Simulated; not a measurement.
# AlGaAs₂: anisotropic transport of electrons

AlGaAs₂ in the trigonal space group R3m; a = 4.008 Å and c = 19.631 Å. The plot compares the c axis with directions perpendicular to it, at 300 K. Bands from the unnamed code (PBEsol, 18 × 18 × 18 k-points) were interpolated to a fine mesh. The curves assume rigid bands and one relaxation time τ for all carriers.

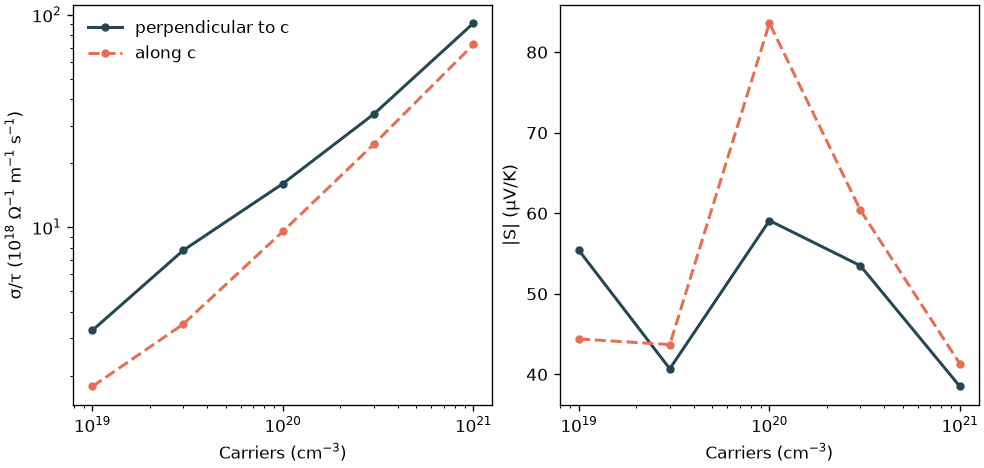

At 10²⁰ electrons per cm³ σ/τ is 1.7 times as large perpendicular to c as along it, while |S| differs by 24 µV/K (59 perpendicular to c, 84 along it). The ratio is that of σ/τ; a relaxation time that depends on direction would change it. Points that the mesh of k-points doesn't resolve are missing. The runs have no spin–orbit coupling. The structure is taken as given: this run doesn't tell whether it is the form that the compound takes at room conditions.

Values given without a source come from calculations.

Measured cost of this study's runs, whether or not they are used above (unnamed code, PBEsol, AlGaAs2, 4 atoms, cutoff 420 eV), all on 2 threads of AMD EPYC 9R45 (Zen 5), shared host:

| run | k-mesh | dense mesh | runs | wall time |
| --- | --- | --- | --- | --- |
| SCF | 6×6×6 | – | 1 | 1.2 s |
| cell relaxation | 9×9×9 | – | 2 | 9.4 to 11 s each |
| SCF, dense-mesh levels and bands, from a saved state | 9×9×9 | 18×18×18 | 1 | 17 s |
| SCF and states at listed k-points, from a saved state | 9×9×9 | – | 1 | 6.7 s |
